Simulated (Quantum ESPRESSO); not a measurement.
# How the atoms sit in LaCu₅

LaCu₅ in the hexagonal space group P6/mmm, with a = 5.201 Å and c = 4.117 Å. Cell and atoms were relaxed with PBE in Quantum ESPRESSO.

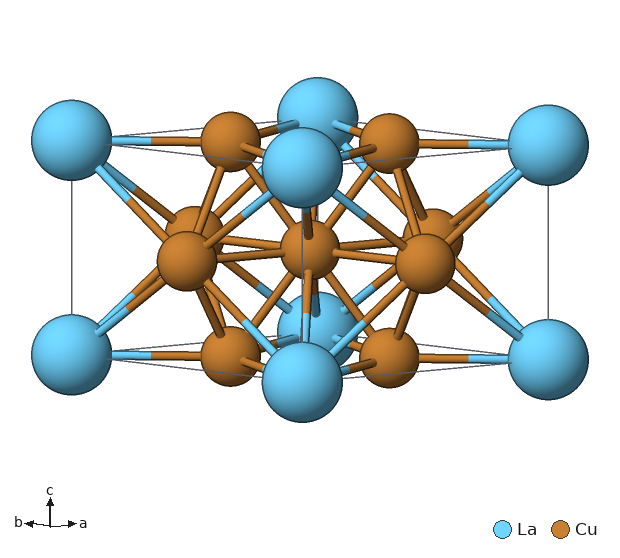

The frame is the conventional cell.

Each La has six Cu neighbours, 3.00 Å away. Of the 5 Cu atoms in the cell, 3 have eight Cu and four La neighbours, eight at 2.55–2.60 Å and four at 3.32 Å, at the corners of a distorted icosahedron. The other 2 have six Cu and three La neighbours, six at 2.55 Å and three at 3.00 Å.

With 1 formula unit in a cell of 96.5 Å³ the density is 7.86 g/cm³. The run says nothing on whether this crystal structure is the stable one.

Measured cost: 11 min on 4 MPI ranks of Arm Neoverse V1, shared host (Quantum ESPRESSO's pw.x, cell relaxation, PBE, LaCu5, 6 atoms, k-mesh 6×6×6, cutoff 884.4 eV).

[This study's Quantum ESPRESSO runs used version 7.5.]
